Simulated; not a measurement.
# SiC: random displacements

This session takes SiC and sets out to see what random moves of the atoms cost.

Program: an electronic-structure code. Level of theory: DFT PBE, scalar-relativistic, plane waves, PAW. These are calculated values, not measurements.

### Step 1. The system as given

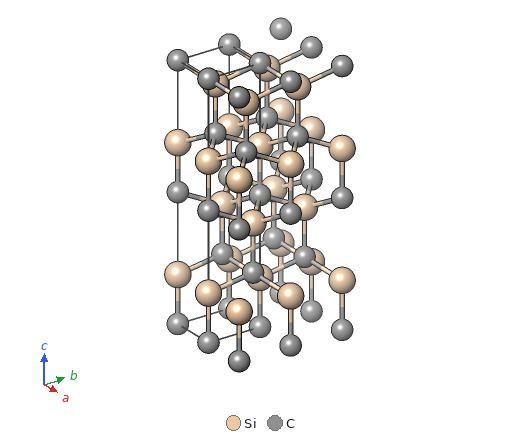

Start, viewed slightly off an axis; silicon light orange, carbon grey. 2×2×1 cells are drawn. Atoms on the faces are drawn again on the opposite ones.

Coordinates:

```
Si C
1.0
     3.07569    0.00000    0.00000
    -1.53785    2.66363    0.00000
     0.00000    0.00000   10.07065
Si C
4 4
Direct
  0.66667 0.33333 0.93784
  0.33333 0.66667 0.43784
  0.00000 0.00000 0.68789
  0.00000 0.00000 0.18789
  0.66667 0.33333 0.74980
  0.33333 0.66667 0.24980
  0.00000 0.00000 0.50046
  0.00000 0.00000 0.00046
```

It goes back to an entry of the Materials Project.

The cell is taken as given, not relaxed at this level.

### Step 2. Zero of energy

Reference values: F = -3548.6286 eV; pressure 3.92 GPa; largest force 0.006 eV/Å; gap on the mesh 2.23 eV. It was computed beforehand with the settings of the runs below.

### Step 3. Setting up random displacements

All atoms are moved at random with no net shift, in some cells together with a random strain.

### Step 4. At rms move = 0.524 Å

Input file input.yaml:

```yaml
crystal:
  lattice:
    - [3.1083453045, -0.0516566299, 0.0068550196]
    - [-1.598908606, 2.6647334256, 0.0215661792]
    - [0.0224451704, 0.0944961108, 10.1551718976]
  atoms:
    - { symbol: Si, position: [0.6476589126, 0.280569789, 0.923426519] }
    - { symbol: Si, position: [0.5627035196, 0.7266857445, 0.4443341229] }
    - { symbol: Si, position: [-0.0951682347, 0.0677898331, 0.7300078331] }
    - { symbol: Si, position: [0.0295798193, 0.070882074, 0.1914218117] }
    - { symbol: C, position: [0.3745088539, 0.2050997327, 0.7355479188] }
    - { symbol: C, position: [0.322920679, 0.651799552, 0.2078889534] }
    - { symbol: C, position: [-0.0297762417, 0.0124171342, 0.5358123724] }
    - { symbol: C, position: [0.1875726921, -0.0152438595, -0.0164415314] }
basis:
  ecutwfc: 420
kpoints:
  mp_grid: { grid: [12, 12, 4] }
hamiltonian:
  xc: pbe
scf:
  occupations: { method: gaussian, width: 0.05 }
output:
  forces: true
  stress: true
  eigenvalues: true
```

Command:

```bash
$ dft run input.yaml --threads 2 --pin off --max-ram 5120MiB --backend cpu --events-out ev --progress --plain --runs-dir out
```

The log of the run, cut to the lines that bear on the results:

```text
Warning: RAYON_NUM_THREADS=2 ignored (pool sized by the plan → 2); use --threads N
[...]
Pseudopotentials: kind: paw
Pseudopotential: Si, paw, valence charge 4, recommended cutoff 420 eV (normal), Si.paw
Pseudopotential: C, paw, valence charge 4, recommended cutoff 420 eV (normal), C.paw
Functional definition: PBE
[...]
Crystal: 8 atoms, lattice volume = 83.268 Å³
Basis set: ecut = 420 eV, 1603 PW (Γ), exchange–correlation on 48×48×144 points (8 copies of the dense FFT grid, shifted against one another)
Bands: 24, of which v1, the nominal top of the filled ones, is band 16 counted from 1 (15 counted from 0)
Symmetry: 1 space group operations
Space group: P1 (ITA 1), of the structure as read, at distance tolerance 4.4e-5 Å
k-points: 292 of 576 (time reversal used)
[...]
SCF iter   1: F=—  HF=-3524.153092 eV  |F-HF|=—  |Δ(HF+E_count)|=         —  Δρ=1.06e-2  dr2=2.57e-1  ethr=1.77e-3  ⟨swp⟩=6.4  Hψ=40920  notcnv=0  defer=96
[...]
SCF iter   9: F=-3524.127494 eV  HF=-3524.127494 eV  |F-HF|=4.18e-9  |Δ(HF+E_count)|=   2.02e-8  Δρ=3.82e-6  dr2=5.23e-9  ethr=3.13e-10  ⟨swp⟩=9.6  Hψ=30070  notcnv=0
[...]
SCF converged after 9 iterations
Free energy (F): -3524.127494 eV
[...]
E sigma→0 (E₀):  -3524.126293 eV
Entropy (-TS):   -0.002402 eV (-0.300 meV/atom)
Fermi energy:    10.332839 eV
[...]
--- Forces (eV/Å), atoms counted from 1 ---
  atom   1  Si    19.58714761    16.91589576    -9.69120798
  atom   2  Si   -11.50426806   -11.02220000    -8.77217764
  atom   3  Si   -38.22213213   -12.27358272    -6.60334283
  atom   4  Si     1.36551434   -11.85397770    -3.83005455
  atom   5  C     41.27595140    13.06221903     3.93977314
  atom   6  C      0.07943642    11.59558032     3.88687278
  atom   7  C      9.95357884    10.66308762     7.70830794
  atom   8  C    -22.53520878   -17.08698179    13.36180720
[...]
--- Stress (GPa, compression-positive) ---
      135.411973      64.597301      -2.447298
       64.597297      61.863985      -2.036859
       -2.447301      -2.036867      39.928000
  P = ⅓ Tr σ = 79.0680 GPa (790.680 kbar)
--- Band table (eV; the first three rows and the last of 292) ---
  k-point 0: bands = ["-6.8040", "-5.6851", "-4.4839", "-2.8516", "0.9747", "4.2662", "5.1498", "5.8047", "6.6249", "7.4305", "8.0417", "8.5191", "9.0830", "9.6127", "10.4847", "10.8485", "11.7750", "12.3418", "13.8798", "14.3830", "14.6775", "15.1488", "15.8359", "16.4542"]
[...]
```

Wall time 23 s (2 threads of Arm Neoverse V2, shared host); peak memory 0.69 GiB.

### Step 5. Point rms move = 0.244 Å

Input file input.yaml:

```yaml
crystal:
  lattice:
    - [2.9908455788, 0.1689860783, -0.2513160504]
    - [-1.3490765526, 2.6066894424, 0.1274433559]
    - [-0.8228760648, 0.0067499761, 10.4988709509]
  atoms:
    - { symbol: Si, position: [0.6342132562, 0.4046002601, 0.9396448644] }
    - { symbol: Si, position: [0.4477016565, 0.7419940784, 0.4535220953] }
    - { symbol: Si, position: [-0.0754323634, -0.0605782902, 0.7029791515] }
    - { symbol: Si, position: [0.0768264972, 0.0638286613, 0.1698879863] }
    - { symbol: C, position: [0.6284114114, 0.2686456929, 0.7565373077] }
    - { symbol: C, position: [0.323730015, 0.6289433089, 0.2331847189] }
    - { symbol: C, position: [-0.0443947375, -0.0780640479, 0.5016680233] }
    - { symbol: C, position: [0.0089442645, 0.0306303365, -0.0054261474] }
basis:
  ecutwfc: 420
kpoints:
  mp_grid: { grid: [12, 12, 4] }
hamiltonian:
  xc: pbe
scf:
  occupations: { method: gaussian, width: 0.05 }
output:
  forces: true
  stress: true
  eigenvalues: true
```

Command:

```bash
$ dft run input.yaml --threads 2 --pin off --max-ram 5120MiB --backend cpu --events-out ev --progress --plain --runs-dir out
```

The log of the run, cut to the lines that bear on the results:

```text
[...]
SCF converged after 9 iterations
Free energy (F): -3540.738463 eV
[...]
E sigma→0 (E₀):  -3540.738098 eV
Entropy (-TS):   -0.000730 eV (-0.091 meV/atom)
Fermi energy:    10.660369 eV
[...]
--- Forces (eV/Å), atoms counted from 1 ---
  atom   1  Si     1.35257505    -2.27093908    -1.03747483
  atom   2  Si   -19.60678480    -9.92831941    -8.17579910
  atom   3  Si     2.97790896    -0.76896001    -2.49151197
  atom   4  Si    -0.95093114    -4.63106671     0.87896122
  atom   5  C     -3.45843092     1.92202501     0.94158935
  atom   6  C      1.40081391     4.58395601     3.23359849
  atom   7  C     18.89951803     9.38969578     7.11823204
  atom   8  C     -0.61466592     1.70361846    -0.46759706
[...]
--- Stress (GPa, compression-positive) ---
       52.386196      -2.567401      30.491380
       -2.567399      25.239410      10.318310
       30.491377      10.318310       0.514088
  P = ⅓ Tr σ = 26.0466 GPa (260.466 kbar)
--- Band table (eV; the first three rows and the last of 292) ---
  k-point 0: bands = ["-6.5890", "-5.3945", "-4.7203", "-2.8823", "0.9322", "4.5025", "5.1972", "6.8410", "7.2790", "7.8837", "8.0467", "8.4768", "8.8489", "9.8179", "10.0919", "10.8711", "13.3977", "13.7654", "14.1331", "15.0729", "15.2720", "15.3941", "16.1514", "16.4111"]
[...]
```

It took 25 s on 2 threads of Arm Neoverse V2, shared host; peak memory 0.69 GiB.

### Step 6. At rms move = 0.321 Å

Input file input.yaml:

```yaml
crystal:
  lattice:
    - [3.0756941497, 0.0, 0.0]
    - [-1.5378470748, 2.6636292679, 0.0]
    - [0.0, 0.0, 10.07064648]
  atoms:
    - { symbol: Si, position: [0.520215769, 0.3320079437, 0.9354731021] }
    - { symbol: Si, position: [0.3831249533, 0.7098296876, 0.4401472317] }
    - { symbol: Si, position: [0.0727809395, 0.0026600622, 0.7060535649] }
    - { symbol: Si, position: [0.0683302192, -0.0639170628, 0.1981655135] }
    - { symbol: C, position: [0.7178762749, 0.4258531635, 0.7506927617] }
    - { symbol: C, position: [0.3880998437, 0.7847866221, 0.2458805111] }
    - { symbol: C, position: [-0.104451778, -0.072659096, 0.4823649674] }
    - { symbol: C, position: [-0.0459762215, -0.1185613203, -0.0067796526] }
basis:
  ecutwfc: 420
kpoints:
  mp_grid: { grid: [12, 12, 4] }
hamiltonian:
  xc: pbe
scf:
  occupations: { method: gaussian, width: 0.05 }
output:
  forces: true
  stress: true
  eigenvalues: true
```

Command:

```bash
$ dft run input.yaml --threads 2 --pin off --max-ram 5120MiB --backend cpu --events-out ev --progress --plain --runs-dir out
```

The log of the run, cut to the lines that bear on the results:

```text
[...]
SCF converged after 7 iterations
Free energy (F): -3535.640848 eV
[...]
E sigma→0 (E₀):  -3535.640710 eV
Entropy (-TS):   -0.000276 eV (-0.035 meV/atom)
Fermi energy:    10.853648 eV
[...]
--- Forces (eV/Å), atoms counted from 1 ---
  atom   1  Si     2.90988292    -2.07181670    -1.32461267
  atom   2  Si   -18.11032579    -8.82574931    -6.52392574
  atom   3  Si    -2.42544629     6.39319607    -5.07078666
  atom   4  Si   -25.47123248     8.64727089   -10.81100908
  atom   5  C      0.37193652    -7.99515099     2.06179994
  atom   6  C     24.99816308    -9.50167582     9.67388704
  atom   7  C     18.92530043     9.82411414     8.13455811
  atom   8  C     -1.19834466     3.52978066     3.86011951
[...]
--- Stress (GPa, compression-positive) ---
       86.960699       8.157888      36.336147
        8.157891      39.567408      -1.648975
       36.336159      -1.648979      17.038637
  P = ⅓ Tr σ = 47.8556 GPa (478.556 kbar)
--- Band table (eV; the first three rows and the last of 292) ---
  k-point 0: bands = ["-6.4485", "-5.3284", "-4.5098", "-2.7490", "1.2205", "4.7973", "5.4886", "6.1024", "6.9246", "7.2986", "7.6508", "8.8100", "9.8267", "9.9629", "10.2317", "10.8408", "13.5689", "14.2491", "14.4353", "14.9256", "15.1308", "16.0162", "16.3071", "16.4880"]
[...]
```

Run time: 24 s. Hardware: 2 threads of Arm Neoverse V2, shared host; peak memory 0.69 GiB.

### Step 7. At rms move = 0.353 Å

Input file input.yaml:

```yaml
crystal:
  lattice:
    - [3.1858548155, -0.0477090503, -0.0545866339]
    - [-1.6342446572, 2.7179736077, 0.2531369542]
    - [-0.1787312607, 0.8538693644, 9.6528268901]
  atoms:
    - { symbol: Si, position: [0.516011097, 0.4041015156, 0.9254698941] }
    - { symbol: Si, position: [0.3049449338, 0.5883230217, 0.4317309371] }
    - { symbol: Si, position: [0.0083240269, 0.0209684968, 0.7219125644] }
    - { symbol: Si, position: [0.1017430655, 0.0096685018, 0.2000057672] }
    - { symbol: C, position: [0.5723654096, 0.2290048903, 0.7462028615] }
    - { symbol: C, position: [0.3633976711, 0.7323648848, 0.2285539115] }
    - { symbol: C, position: [0.1158386822, 0.0491999943, 0.4817622344] }
    - { symbol: C, position: [0.017375114, -0.0336313053, 0.0163598297] }
basis:
  ecutwfc: 420
kpoints:
  mp_grid: { grid: [12, 12, 4] }
hamiltonian:
  xc: pbe
scf:
  occupations: { method: gaussian, width: 0.05 }
output:
  forces: true
  stress: true
  eigenvalues: true
  write_density: true
  write_potential: true
  elf: true
  volumetric_format: npy
```

Command:

```bash
$ dft run input.yaml --threads 2 --pin off --max-ram 5120MiB --backend cpu --events-out ev --progress --plain --runs-dir out
```

The log of the run, cut to the lines that bear on the results:

```text
[...]
SCF converged after 9 iterations
Free energy (F): -3536.159063 eV
[...]
E sigma→0 (E₀):  -3536.158273 eV
Entropy (-TS):   -0.001580 eV (-0.197 meV/atom)
Fermi energy:    10.552152 eV
[...]
--- Forces (eV/Å), atoms counted from 1 ---
  atom   1  Si     4.92976411     3.34811783     0.72229821
  atom   2  Si    -1.68478456    15.49739127    -2.94594228
  atom   3  Si    -7.20946417    -4.44763581    -6.27434740
  atom   4  Si   -14.00955089     7.46273828    -2.17641798
  atom   5  C      7.33373635     5.33728217     2.82859339
  atom   6  C     13.37698453    -7.95519540     4.53969062
  atom   7  C      1.30494764   -15.56251045     4.72109842
  atom   8  C     -4.04162064    -3.68018629    -1.41499427
[...]
--- Stress (GPa, compression-positive) ---
       47.180014      -4.556508      12.471422
       -4.556506      43.236686     -33.637553
       12.471417     -33.637546      25.727724
  P = ⅓ Tr σ = 38.7148 GPa (387.148 kbar)
--- Band table (eV; the first three rows and the last of 292) ---
  k-point 0: bands = ["-6.7275", "-5.4217", "-4.1117", "-1.9056", "1.2757", "5.2812", "5.4944", "6.1508", "6.8691", "7.5581", "7.8667", "8.1827", "9.5640", "10.3453", "10.5636", "10.8561", "11.8301", "12.9670", "13.7104", "14.1683", "15.2476", "15.6350", "15.6494", "16.2570"]
[...]
```

Wall time 29 s (2 threads of Arm Neoverse V2, shared host); peak memory 0.69 GiB.

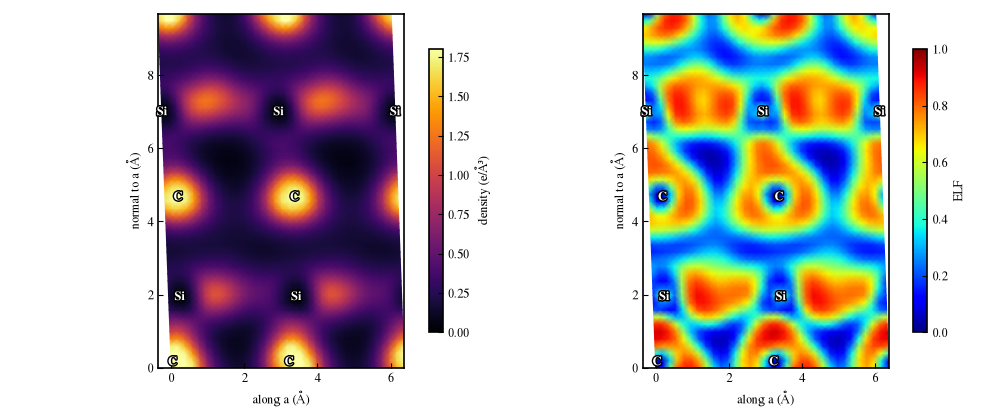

Density (left) and ELF (right) in a lattice plane of the grid's cell (edges 3.19 and 9.69 Å, at 0.010 of the third edge), which holds Si and C. Only atoms in the plane are labelled; the density scale stops at 1.80 e/Å³. Both are smooth fields of the valence electrons: close to the nuclei they are not physical.

Maxima of ELF outside the ion cores: 0.93 on the C–Si line, 0.9 Å from C; 0.92 on the Si–C line, 1.0 Å from Si; 0.91 beside C, off the lines to its neighbours, 0.8 Å from C.

(Continued in part 2 of 2.)
